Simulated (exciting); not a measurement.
## Electronic structure of ZnSe in real space

The calculation's input:

```
<input>
  <title>ZnSe</title>
  <structure speciespath="./" tshift="false" cartesian="true">
    <crystal scale="1">
      <basevect>0.000000000000 7.573263380449 0.000000000000</basevect>
      <basevect>-6.183543656607 3.786631690130 2.186212825616</basevect>
      <basevect>0.000000000000 3.786631690130 6.558638476849</basevect>
    </crystal>
    <species speciesfile="Se.xml" rmt="2">
      <atom coord="-4.637657742455 11.359895070532 6.558638476849" bfcmt="0 0 -8"/>
    </species>
    <species speciesfile="Zn.xml" rmt="2">
      <atom coord="0.000000000000 0.000000000000 0.000000000000" bfcmt="0 0 0"/>
    </species>
  </structure>
  <groundstate do="fromscratch" ngridk="4 4 4" rgkmax="8" gmaxvr="14" lmaxapw="10" lmaxmat="10" lmaxvr="8" stype="Fermi Dirac" swidth="0.00099958" nempty="20" ValenceRelativity="iora*" epsengy="1e-05" epspot="1e-05" maxscl="90" outputlevel="normal">
    <libxc exchange="XC_GGA_X_PBE" correlation="XC_GGA_C_PBE"/>
    <spin reducebf="0.5"/>
  </groundstate>
  <properties>
    <chargedensityplot>
      <plot3d>
        <box grid="21 21 21">
          <origin coord="0 0 0"/>
          <point coord="1 0 0"/>
          <point coord="0 1 0"/>
          <point coord="0 0 1"/>
        </box>
      </plot3d>
    </chargedensityplot>
    <elfplot>
      <plot3d>
        <box grid="21 21 21">
          <origin coord="0 0 0"/>
          <point coord="1 0 0"/>
          <point coord="0 1 0"/>
          <point coord="0 0 1"/>
        </box>
      </plot3d>
    </elfplot>
    <exccplot>
      <plot3d>
        <box grid="21 21 21">
          <origin coord="0 0 0"/>
          <point coord="1 0 0"/>
          <point coord="0 1 0"/>
          <point coord="0 0 1"/>
        </box>
      </plot3d>
    </exccplot>
  </properties>
</input>
```

Run with:

```sh
OMP_NUM_THREADS=1 exciting_smp
```

Below, planes, directions and counts refer to the conventional cell (a = 5.67 Å, b = 5.67 Å, c = 5.67 Å, α = 90.00°, β = 90.00°, γ = 90.00°).

Space group F-43m; spin-polarised.

Theory: exciting sodium, Kohn-Sham DFT of a periodic cell, PBE (libxc), all-electron LAPW+lo, shipped species files.

The calculation treats all electrons.

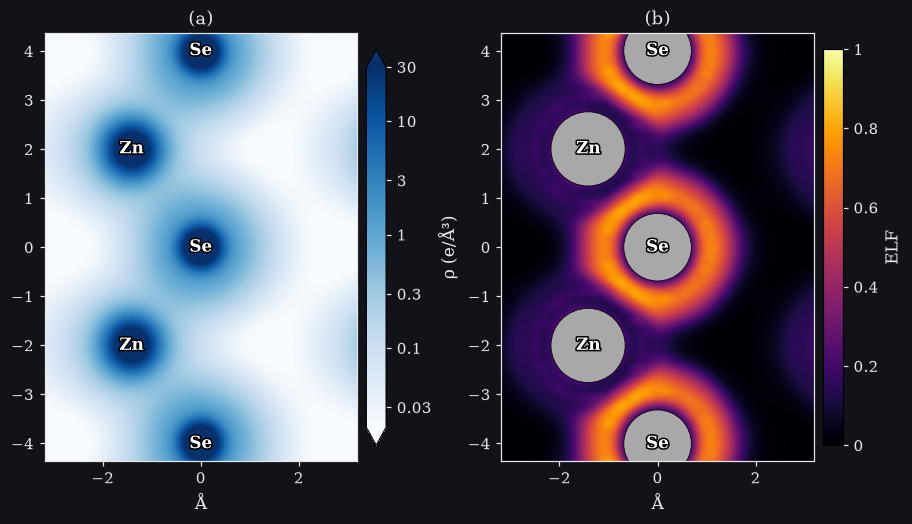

Figure 1. (a) total electron density; (b) electron localisation function on the (110) plane of the conventional cell. Grey discs cover the atomic cores in the ELF map.

> What do the fields say about this system?

Atoms in the plane: Se and Zn. Zn–Se (2.45 Å): ρ is about 0.47 e/Å³ halfway; the ELF peaks at about 0.80 in the valence shell of Se, 1.0 Å from its nucleus, and drops to about 0.15 between the two atoms. Between the atoms the lowest density in this plane is 0.01 e/Å³.

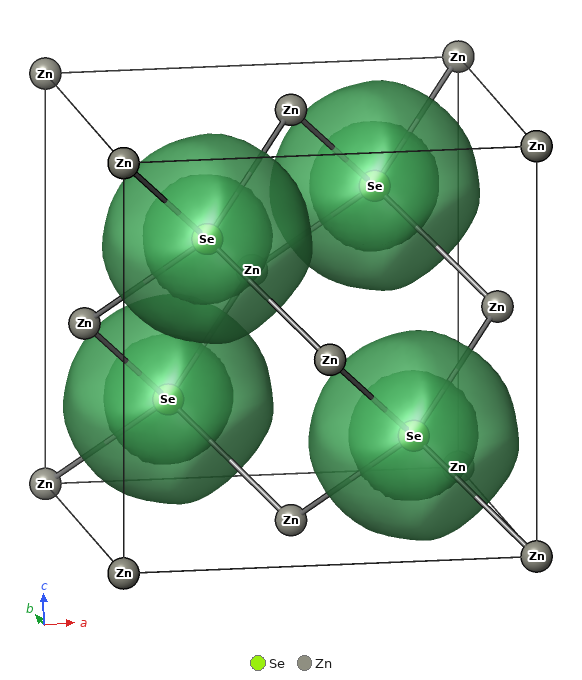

Figure 2. Isosurface of the electron localisation function at 0.55 (green), seen slightly off an axis. Core shells and regions of very low density are left out. Sticks mark near contacts.

> What do the ELF domains correspond to?

At this value the surface marks out four regions wrapped around Se (the valence shell of each), counted in one cell of 8 atoms. Any copies at cell faces, edges or corners count once.

> Does the calculation give a band gap?

It is gapped, with a Kohn–Sham gap of 1.3 eV on the k-point mesh, an upper bound to the gap of this method.

Cost: the exciting run behind this (2 atoms in its input) took 1.9 min of wall time on one thread of AMD EPYC 7R43 (Zen 3). The host was shared with other jobs, which can slow a run.
